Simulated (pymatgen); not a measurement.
# LiCo₆Ge₆ seen with X-rays and with neutrons

LiCo₆Ge₆ (space group P6/mmm, No. 191), with a = 5.048 Å and c = 7.729 Å. The two patterns below are simulations from the same structure, for Cu Kα radiation (1.5418 Å) and neutrons of 1.494 Å (without magnetic scattering). The axis Q = 4π sin θ/λ doesn’t depend on the wavelength, so lines of the same planes stand at the same place.

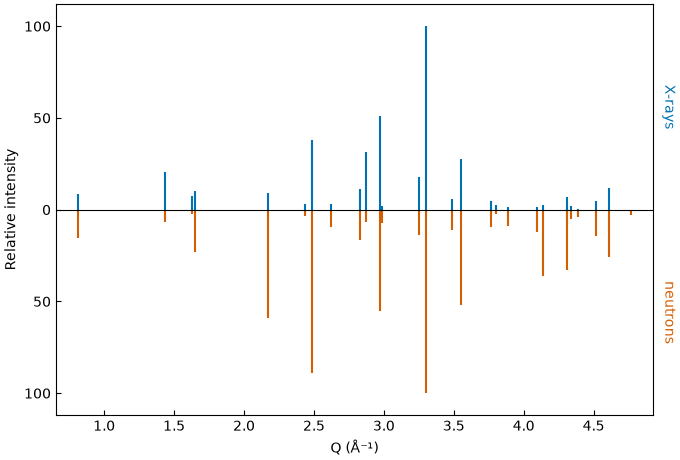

(202), at d = 1.903 Å, is the strongest line with both in the range shown. (110) goes from 38 % with X-rays to 89 % with neutrons. (200) goes from 32 % with X-rays to 6 % with neutrons. X-rays scatter from electrons, so Ge with 32 of them outweighs Li with 3, and the atoms' scattering falls off towards high Q. Neutrons scatter from nuclei, without such a fall-off, and with scattering lengths that have nothing to do with the number of electrons: 8.2 fm for Ge, 2.5 fm for Co and −1.9 fm for Li. The negative sign of Li means a phase opposite to that of the other nuclei. Both patterns are scaled to their strongest line in the range shown; lines under about 1 % are missing.

Measured cost of the runs behind these results (pymatgen, LiCo6Ge6), all on 1 thread of AMD EPYC 7R43 (Zen 3), shared host:

| run | wall time |
| --- | --- |
| X-ray powder pattern | 2.2 s |
| neutron powder pattern | 1.9 s |
